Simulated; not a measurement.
# Angle-resolved view of trilayer T-SnO2, part 2 of 4

Aim: the bands that angle-resolved photoemission would see on trilayer T-SnO2, and the vacuum level.

DFT, r2SCAN, plane-wave PAW, default files, scalar-relativistic (the session's first sound run).

So far, gap on the k-mesh (eV): step 2 (the crystal that the slab is cut from) 2.61.

## Step 3: Relaxation

System of this step: SnO2. The cell holds 9 atoms: 6 O and 3 Sn. Its edges and angles: a = 3.231 Å, b = 3.231 Å, c = 27.822 Å, α = 90.0°, β = 90.0°, γ = 120.0°. It derives from SnO2. How the cell was made: sheets cut from a layered crystal; 3 sheets. Regions: L1, 1 atom (1 O); L2, 1 atom (1 Sn); L3, 1 atom (1 O); mid, 3 atoms (2 O and 1 Sn); rest, 3 atoms (2 O and 1 Sn). Vacuum lies along c.

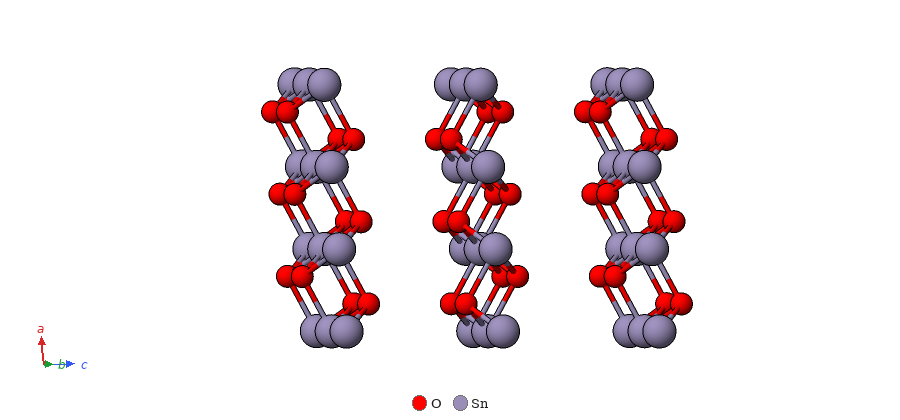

The cell of this step (oxygen red, tin purple). 3×2×1 cells are drawn. Some periodic images of atoms are drawn too.

The cut or typed positions aren't at rest, and spectra shift with geometry, so the relaxation comes first. A dispersion term is on, which sets the spacing of the sheets.

The input, input.yaml:

```yaml
crystal:
  lattice:
    - [3.230575617, 0.0, 0.0]
    - [-1.615287808, 2.797760553, 0.0]
    - [0.0, 0.0, 27.8221658511]
  atoms:
    - { symbol: O, position: [0.333333333, 0.666666667, 0.730430764] }
    - { symbol: Sn, position: [0.0, 0.0, 0.693920237] }
    - { symbol: O, position: [0.666666667, 0.333333333, 0.657409711] }
    - { symbol: O, position: [0.666666667, 0.333333333, 0.536510527] }
    - { symbol: Sn, position: [0.0, 0.0, 0.5] }
    - { symbol: O, position: [0.333333333, 0.666666667, 0.463489473] }
    - { symbol: O, position: [0.333333333, 0.666666667, 0.342590289] }
    - { symbol: Sn, position: [0.0, 0.0, 0.306079763] }
    - { symbol: O, position: [0.666666667, 0.333333333, 0.269569236] }
kpoints:
  mp_grid: { grid: [6, 6, 1] }
scf:
  occupations: { method: fermi_dirac, width: 0.02 }
  n_extra_bands: 9
hamiltonian:
  xc: r2scan
  pseudopotentials: { kind: paw }
  dispersion: d3bj
output:
  forces: true
  write_potential: true
  volumetric_format: []
relax:
  f_tol: 0.03
  max_steps: 45
```

The run is started by

```bash
$ dft run input.yaml --threads 4 --pin off --max-ram 8192MiB --backend cpu --events-out ev --progress --plain --runs-dir out
```

Numbers of over 12 decimals in the logs are rounded to 6 here.

What it wrote:

```text
Warning: the engine holds no damping parameters fitted to this dispersion correction and functional, so the run takes those fitted to r2scan beside the three-body term, which d3bj leaves out (hamiltonian.dispersion, under Limitations)
[...]
Crystal: 9 atoms, lattice volume = 251.467 Å³
Basis set: ecut = 500 eV, 6347 PW (Γ), exchange–correlation on 96×96×864 points (64 copies of the dense FFT grid, shifted against one another)
Bands: 48, of which v1, the nominal top of the filled ones, is band 39 counted from 1 (38 counted from 0)
Symmetry: 12 space group operations
[...]
k-points: 7 of 36
[...]
SCF iter   1: F=—  HF=-21526.798011 eV  |F-HF|=—  |Δ(HF+E_count)|=         —  Δρ=6.98e-3  dr2=1.06e-1  dr2_τ=3.33e-1  ethr=1.77e-3  ⟨swp⟩=8.7  Hψ=1606  notcnv=0
[...]
SCF iter   6: F=-21526.952312 eV  HF=-21526.952315 eV  |F-HF|=3.19e-6  |Δ(HF+E_count)|=   4.64e-6  Δρ=5.05e-5  dr2=6.60e-6  dr2_τ=4.33e-7  ethr=2.88e-8  ⟨swp⟩=14.4  Hψ=3680  notcnv=0
SCF 1 converged in 6 iterations: F = -21526.952312 eV  dr2 = 6.60e-6
[...]
relax step   1: F+E_penalty+E_count = -21526.95231194 eV  Δ(F+E_penalty+E_count) = +0.000e0 eV  max|allowed force component| = 6.310e-1 eV/Å  Δτ_max = 0.0000 Å  (6 SCF iters, dr2 threshold 2.25e-5 eV, accepted)
[...]
iter 1 solved again at ethr=4.46e-4 eV; its pass at ethr=3.10e-3 eV (dr2=3.48e-1 eV) is discarded
[...]
SCF iter   7: F=-21527.038540 eV  HF=-21527.038539 eV  |F-HF|=8.70e-7  |Δ(HF+E_count)|=   2.70e-6  Δρ=2.55e-5  dr2=6.26e-7  dr2_τ=1.18e-7  ethr=3.19e-8  ⟨swp⟩=13.9  Hψ=3518  notcnv=0
SCF 2 converged in 7 iterations: F = -21527.038540 eV  dr2 = 6.26e-7
[...]
relax step   2: F+E_penalty+E_count = -21527.03853995 eV  Δ(F+E_penalty+E_count) = -8.623e-2 eV  max|allowed force component| = 1.248e-1 eV/Å  Δτ_max = 0.1477 Å  (7 SCF iters, dr2 threshold 2.49e-5 eV, accepted)
SCF iter   1: F=—  HF=-21526.945728 eV  |F-HF|=—  |Δ(HF+E_count)|=         —  Δρ=1.04e-2  dr2=1.22e-1  dr2_τ=1.09e0  ethr=2.16e-3  ⟨swp⟩=4.1  Hψ=840  notcnv=0  defer=4
[...]
SCF iter   7: F=-21527.044121 eV  HF=-21527.044121 eV  |F-HF|=1.39e-7  |Δ(HF+E_count)|=   1.96e-6  Δρ=1.72e-5  dr2=3.33e-7  dr2_τ=4.73e-8  ethr=1.25e-9  ⟨swp⟩=11.1  Hψ=3107  notcnv=0
SCF 3 converged in 7 iterations: F = -21527.044121 eV  dr2 = 3.33e-7
relax step   3: F+E_penalty+E_count = -21527.04412139 eV  Δ(F+E_penalty+E_count) = -5.581e-3 eV  max|allowed force component| = 1.465e-2 eV/Å  Δτ_max = 0.0824 Å  (7 SCF iters, dr2 threshold 9.74e-7 eV, accepted)
[...]
relax step   4: F+E_penalty+E_count = -21527.04412150 eV  Δ(F+E_penalty+E_count) = -1.066e-7 eV  max|allowed force component| = 1.463e-2 eV/Å  Δτ_max = 0.0000 Å  (2 SCF iters, accepted)
SCF iter   1: F=—  HF=-21526.927066 eV  |F-HF|=—  |Δ(HF+E_count)|=         —  Δρ=9.70e-3  dr2=1.05e-1  dr2_τ=9.52e-1  ethr=1.36e-3  ⟨swp⟩=5.1  Hψ=998  notcnv=0  defer=10
[...]
SCF iter   8: F=-21527.044981 eV  HF=-21527.044981 eV  |F-HF|=6.89e-9  |Δ(HF+E_count)|=   1.99e-7  Δρ=4.31e-6  dr2=2.95e-8  dr2_τ=3.88e-9  ethr=1.28e-10  ⟨swp⟩=11.9  Hψ=2800  notcnv=0
SCF 5 converged in 8 iterations: F = -21527.044981 eV  dr2 = 2.95e-8
[...]
relax step   5: F+E_penalty+E_count = -21527.04498112 eV  Δ(F+E_penalty+E_count) = -8.596e-4 eV  max|allowed force component| = 1.348e-2 eV/Å  Δτ_max = 0.0719 Å  (8 SCF iters, accepted)
NSCF: frozen V_eff on 7 k-points
the band table was solved once a step of the walk had ended and its energy, with any forces and stress, was formed, with the checks that follow a solve (2065 applications of the Hamiltonian). They found nothing against the state; the energy, forces and stress were not computed again (output.eigenvalues in the input reference)
[...]
SCF iter   2: F=-21527.044981 eV  HF=-21527.044981 eV  |F-HF|=5.66e-9  |Δ(HF+E_count)|=   1.18e-8  Δρ=1.91e-6  dr2=4.69e-9  dr2_τ=9.47e-10  ethr=3.75e-11  ⟨swp⟩=9.9  Hψ=2367  notcnv=0
SCF 6 converged in 2 iterations: F = -21527.044981 eV  dr2 = 4.69e-9
[...]
WARN: The output density's exchange-correlation potential varies sharply where the density is thin. Do not read a vacuum level from v_tot or v_xc, or from such a field of the output density. On a cell that repeats whose density bears no net charge and no dipole along the vacuum's axis use v_es (v_loc + v_h of the components); under efield.dipole_correction with no amplitude use v_es + v_field, which holds any externa [...]
SCF converged after 2 iterations
Free energy (F): -21527.044981 eV
[...]
Internal energy: -21527.044981 eV  (E = F + TS)
E sigma→0 (E₀):  -21527.044981 eV
Fermi energy:    0.297332 eV
[...]
--- Forces (eV/Å), atoms counted from 1 ---
  atom   1  O      0.00000000     0.00000000    -0.00982026
  atom   2  Sn    -0.00000000    -0.00000000     0.00093063
  atom   3  O     -0.00000000    -0.00000000     0.01077143
  atom   4  O     -0.00000000     0.00000000    -0.01347110
  atom   5  Sn    -0.00000000    -0.00000000     0.00000000
  atom   6  O      0.00000000     0.00000000     0.01347110
  atom   7  O     -0.00000000     0.00000000    -0.01077143
  atom   8  Sn     0.00000000     0.00000000    -0.00093063
  atom   9  O      0.00000000    -0.00000000     0.00982026
  max |Σ_I F_I| component: 3.71e-17 eV/Å
--- Band table (eV; the first three rows and the last of 7) ---
  k-point 0: bands = [... 35 lower, -2.0447, -2.0447, -1.8736, -1.6005, 1.6417, 1.9529, 2.2683, 5.0979, ... 5 higher]
  k-point 1: bands = [... 35 lower, -1.7755, -1.6551, -1.4631, -1.2743, 2.9448, 3.1489, 3.3615, 5.8210, ... 5 higher]
  k-point 2: bands = [... 35 lower, -1.6158, -1.5390, -1.3547, -1.1856, 4.6359, 4.7078, 4.7791, 6.4416, ... 5 higher]
  k-point 6: bands = [... 35 lower, -1.3581, -1.3581, -1.1791, -1.1791, 5.9223, 5.9326, 5.9416, 8.8005, ... 5 higher]
--- Relaxed structure (5 steps of the walk, 5 accepted, 0 SCFs on fresh bases) ---
  F+E_penalty+E_count = -21527.04498112 eV   max|allowed force component| = 1.348e-2 eV/Å
  atoms:
    - { symbol: O, position: [0.333333, 0.666667, 0.720146] }
    - { symbol: Sn, position: [0, 5.559950556486846e-18, 0.685198] }
    - { symbol: O, position: [0.666667, 0.333333, 0.650287] }
    - { symbol: O, position: [0.666667, 0.333333, 0.534906] }
    - { symbol: Sn, position: [0, 0, 0.500000] }
    - { symbol: O, position: [0.333333, 0.666667, 0.465094] }
    - { symbol: O, position: [0.333333, 0.666667, 0.349713] }
    - { symbol: Sn, position: [0, -5.5599505564847704e-18, 0.314802] }
    - { symbol: O, position: [0.666667, 0.333333, 0.279854] }
```

Elapsed: 16 s, on 4 threads of Arm Neoverse V2, shared host; peak memory 1.2 GiB.

Step by step:

```
step  energy less that of the first step (eV)  largest force component (eV/Å)
   1                                   0.0000                          0.6310
   2                                  -0.0862                          0.1248
   3                                  -0.0918                          0.0146
   4                                  -0.0918                          0.0146
   5                                  -0.0927                          0.0135
```

Forces are held to the 12 operations that the run works with; a distortion that breaks them can't arise in this run.

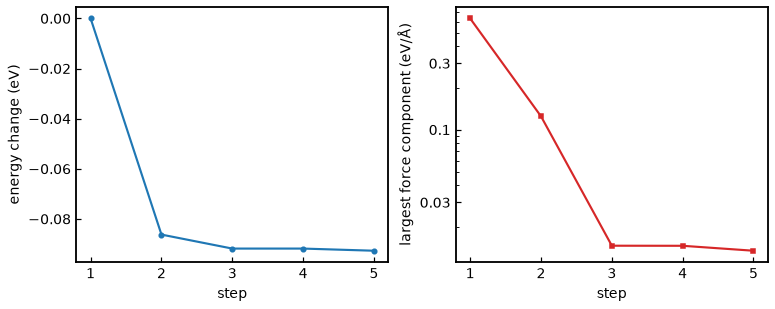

Energy and largest force along the relaxation.

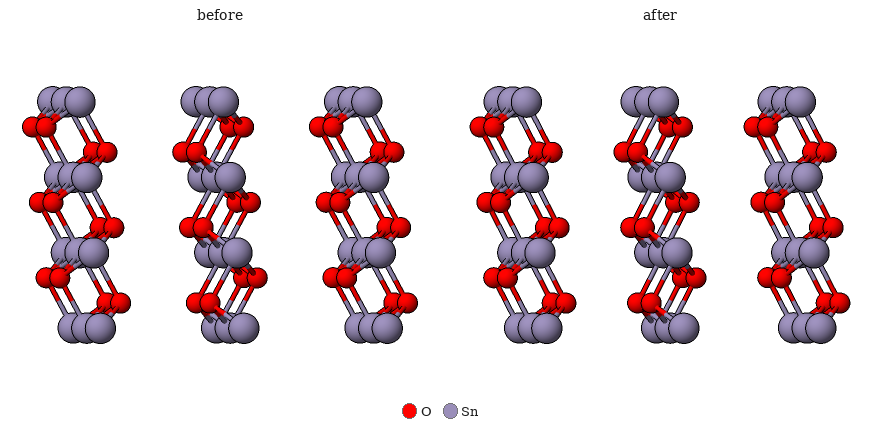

The structure before and after the relaxation, drawn at the same scale.

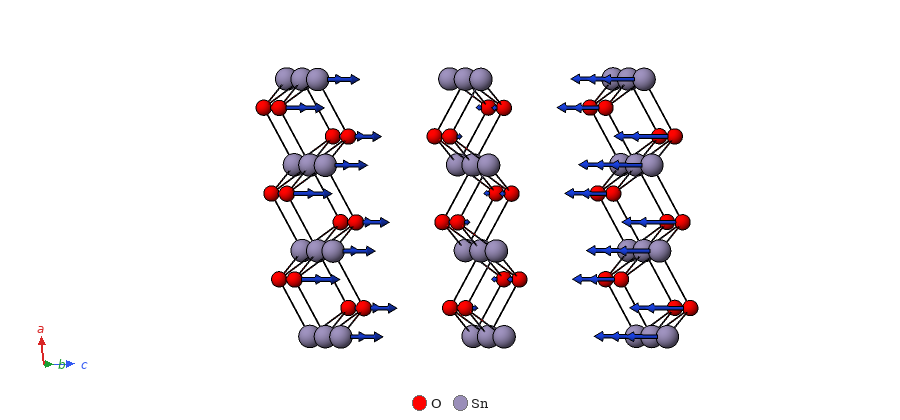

Displacements in the relaxation, exaggerated; the longest in the cell stands for 0.29 Å. 3×2×1 cells are drawn. Some periodic images of atoms are drawn too.

The atoms that moved most (Å):

```
atom     dx     dy      dz  length
  O1  0.000  0.000  -0.286   0.286
  O9  0.000  0.000   0.286   0.286
 Sn2  0.000  0.000  -0.243   0.243
 Sn8  0.000  0.000   0.243   0.243
  O3  0.000  0.000  -0.198   0.198
  O7  0.000  0.000   0.198   0.198
  O4  0.000  0.000  -0.045   0.045
  O6  0.000  0.000   0.045   0.045
```

A gap read on the k-mesh alone can miss the band edges.

Numbers from this step:

```yaml
free_energy: -21527.0450 eV
fermi_energy: 0.2973 eV
symmetry_operations: 12
gap_on_the_k_mesh: 2.740 eV
ionisation_potential_upper_face: 8.451 eV
upper_vacuum_level_less_the_lowest_empty_level_kohn_sham_affinity: 5.712 eV
ionisation_potential_lower_face: 8.451 eV
```

The relaxation ends 10 meV an atom lower, with a largest force component of 0.013 eV/Å.

## Step 4: Layer-resolved bands, DOS and potential

The main run: bands along the zone's path, each state's share in the top and middle regions, the DOS and the planar potential.

The input, input.yaml:

```yaml
crystal:
  lattice:
    - [3.2305756169, -3.0e-10, 0.0]
    - [-1.6152878082, 2.7977605532, 0.0]
    - [0.0, 0.0, 27.8221658511]
  atoms:
    - { symbol: O, position: [0.3333333333, 0.6666666667, 0.7201463087] }
    - { symbol: Sn, position: [0.0, 0.0, 0.6851977379] }
    - { symbol: O, position: [0.6666666667, 0.3333333333, 0.6502866122] }
    - { symbol: O, position: [0.6666666667, 0.3333333333, 0.5349061788] }
    - { symbol: Sn, position: [0.0, 0.0, 0.5] }
    - { symbol: O, position: [0.3333333333, 0.6666666667, 0.4650938212] }
    - { symbol: O, position: [0.3333333333, 0.6666666667, 0.3497133878] }
    - { symbol: Sn, position: [0.0, 0.0, 0.3148022621] }
    - { symbol: O, position: [0.6666666667, 0.3333333333, 0.2798536913] }
kpoints:
  mp_grid: { grid: [12, 12, 1] }
scf:
  occupations: { method: fermi_dirac, width: 0.02 }
  n_extra_bands: 9
hamiltonian:
  xc: r2scan
  pseudopotentials: { kind: paw }
output:
  forces: true
  write_potential: true
  volumetric_format: []
  efg: { contact_densities: true }
  dos:
    projected: true
    de: 0.05
    e_range: [-30, 12]
    method: { smearing: { sigma: 0.12, scheme: gaussian } }
  eigenstates:
    kpoints:
      - [0.33333333, 0.33333333, 0.0]
      - [0.31666667, 0.31666667, 0.0]
      - [0.3, 0.3, 0.0]
      - [0.28333333, 0.28333333, 0.0]
      - [0.26666667, 0.26666667, 0.0]
      - [0.25, 0.25, 0.0]
      # [... 40 more points ...]
      - [0.36666667, 0.26666667, 0.0]
      - [0.35, 0.3, 0.0]
    e_range: [-8.0, 6.0]
    unfold:
      supercell_matrix: [[1, 0, 0], [0, 1, 0], [0, 0, 1]]
      layers:
        axis: 3
        edges: [0.136083, 0.407403, 0.407503, 0.592496, 0.592596, 0.863916]
```

What it wrote:

```text
[...]
Crystal: 9 atoms, lattice volume = 251.467 Å³
Basis set: ecut = 500 eV, 6347 PW (Γ), exchange–correlation on 96×96×864 points (64 copies of the dense FFT grid, shifted against one another)
Bands: 48, of which v1, the nominal top of the filled ones, is band 39 counted from 1 (38 counted from 0)
Symmetry: 12 space group operations
[...]
k-points: 19 of 144
[...]
SCF iter   1: F=—  HF=-21526.267365 eV  |F-HF|=—  |Δ(HF+E_count)|=         —  Δρ=6.99e-3  dr2=1.02e-1  dr2_τ=3.66e-1  ethr=1.77e-3  ⟨swp⟩=8.9  Hψ=4322  notcnv=0
[...]
SCF iter   8: F=-21526.440374 eV  HF=-21526.440374 eV  |F-HF|=2.62e-9  |Δ(HF+E_count)|=   6.76e-8  Δρ=1.50e-6  dr2=4.47e-9  dr2_τ=5.37e-10  ethr=1.28e-10  ⟨swp⟩=23.3  Hψ=8807  notcnv=0
SCF 1 converged in 8 iterations: F = -21526.440374 eV  dr2 = 4.47e-9
[...]
SCF converged after 8 iterations
Free energy (F): -21526.440374 eV
[...]
Internal energy: -21526.440374 eV  (E = F + TS)
E sigma→0 (E₀):  -21526.440374 eV
Fermi energy:    0.312724 eV
[...]
--- Forces (eV/Å), atoms counted from 1 ---
  atom   1  O     -0.00000000     0.00000000    -0.00128753
  atom   2  Sn     0.00000000    -0.00000000     0.03388877
  atom   3  O      0.00000000    -0.00000000     0.01823180
  atom   4  O      0.00000000    -0.00000000    -0.01629811
  atom   5  Sn    -0.00000000     0.00000000     0.00000000
  atom   6  O     -0.00000000     0.00000000     0.01629811
  atom   7  O     -0.00000000     0.00000000    -0.01823180
  atom   8  Sn    -0.00000000     0.00000000    -0.03388877
  atom   9  O      0.00000000    -0.00000000     0.00128753
  max |Σ_I F_I| component: 1.84e-17 eV/Å
[...]
atom   1  O  V_zz =    -7.357526   η = 0.0000   by run symmetry: allowed
            electrostatic potential = -616.133047 V   contact ρ = 2153.492443 e/Å³
  atom   2  Sn V_zz =   +13.579709   η = 0.0000   by run symmetry: allowed
            electrostatic potential = -8163.372228 V   contact ρ = 1235454.375932 e/Å³
  atom   3  O  V_zz =    -7.467946   η = 0.0000   by run symmetry: allowed
            electrostatic potential = -616.131408 V   contact ρ = 2153.557736 e/Å³
  atom   4  O  V_zz =    -7.459218   η = 0.0000   by run symmetry: allowed
            electrostatic potential = -616.132677 V   contact ρ = 2153.561300 e/Å³
  atom   5  Sn V_zz =   +13.603491   η = 0.0000   by run symmetry: allowed
            electrostatic potential = -8163.369901 V   contact ρ = 1235454.378185 e/Å³
  atom   6  O  V_zz =    -7.459218   η = 0.0000   by run symmetry: allowed
            electrostatic potential = -616.132677 V   contact ρ = 2153.561300 e/Å³
  atom   7  O  V_zz =    -7.467946   η = 0.0000   by run symmetry: allowed
            electrostatic potential = -616.131408 V   contact ρ = 2153.557736 e/Å³
  atom   8  Sn V_zz =   +13.579709   η = 0.0000   by run symmetry: allowed
            electrostatic potential = -8163.372228 V   contact ρ = 1235454.375932 e/Å³
  atom   9  O  V_zz =    -7.357526   η = 0.0000   by run symmetry: allowed
            electrostatic potential = -616.133047 V   contact ρ = 2153.492443 e/Å³
--- Band table (eV; the first three rows and the last of 19) ---
  k-point 0: bands = [... 35 lower, -2.0454, -2.0454, -1.8742, -1.6011, 1.6413, 1.9524, 2.2679, 5.0974, ... 5 higher]
  k-point 1: bands = [... 35 lower, -1.9253, -1.8000, -1.6286, -1.4281, 2.0396, 2.3131, 2.5948, 5.3149, ... 5 higher]
  k-point 2: bands = [... 35 lower, -1.7762, -1.6557, -1.4638, -1.2749, 2.9443, 3.1483, 3.3610, 5.8205, ... 5 higher]
  k-point 18: bands = [... 35 lower, -1.3587, -1.3587, -1.1797, -1.1797, 5.9217, 5.9320, 5.9411, 8.8000, ... 5 higher]
```

Run time: 20 s. Hardware: 4 threads; peak memory 1.3 GiB; 76 s of CPU time.

This step gave:

* free energy: -21526.4404 eV
* Fermi energy: 0.3127 eV
* gap on the k-mesh: 2.712 eV
* ionisation potential, upper face: 8.425 eV
* ionisation potential, lower face: 8.425 eV

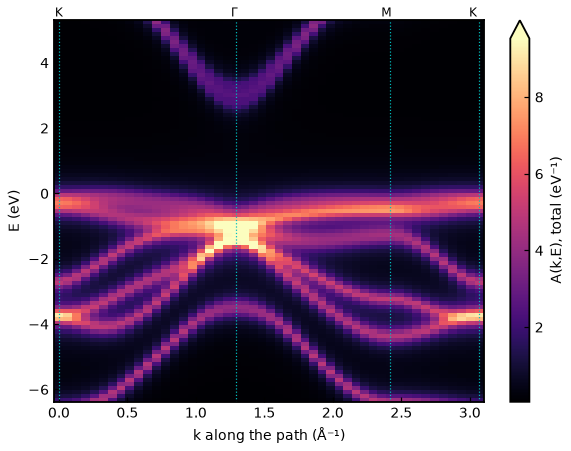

A(k,E), total over k along the path and E. Zero: valence-band maximum.

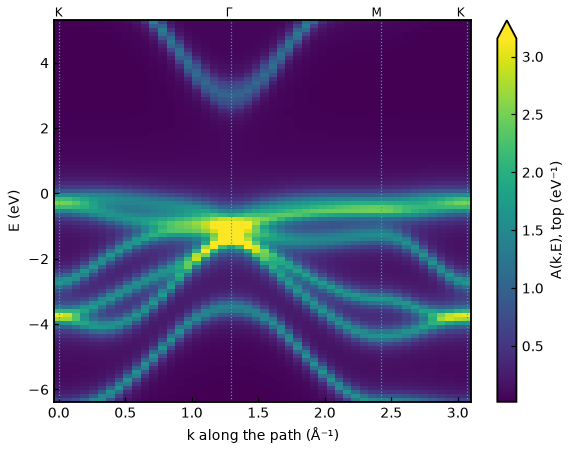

A(k,E), top over k along the path and E. Zero: valence-band maximum.

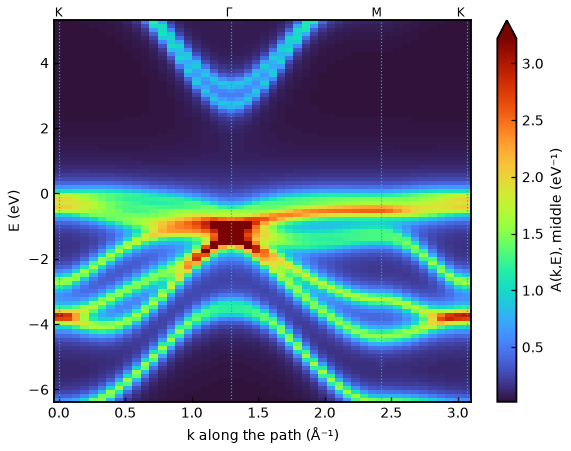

A(k,E), middle over k along the path and E. Zero: valence-band maximum.

(Continued in part 3 of 4.)

[Logs are printed without paths, hosts, clocks, repeated set-up lines and the standing remarks that a program may print on its own settings, such as how far it seeks lower states.]

[Hosts, paths, dates, database ids (printed as entryN), source tags and the programs' standing remarks are cut or masked in the printed files.]

[Maps of the electrostatic potential energy from the program leave out the sawtooth potential of an applied field or a dipole correction, so their vacuum need not be flat; work functions include it.]
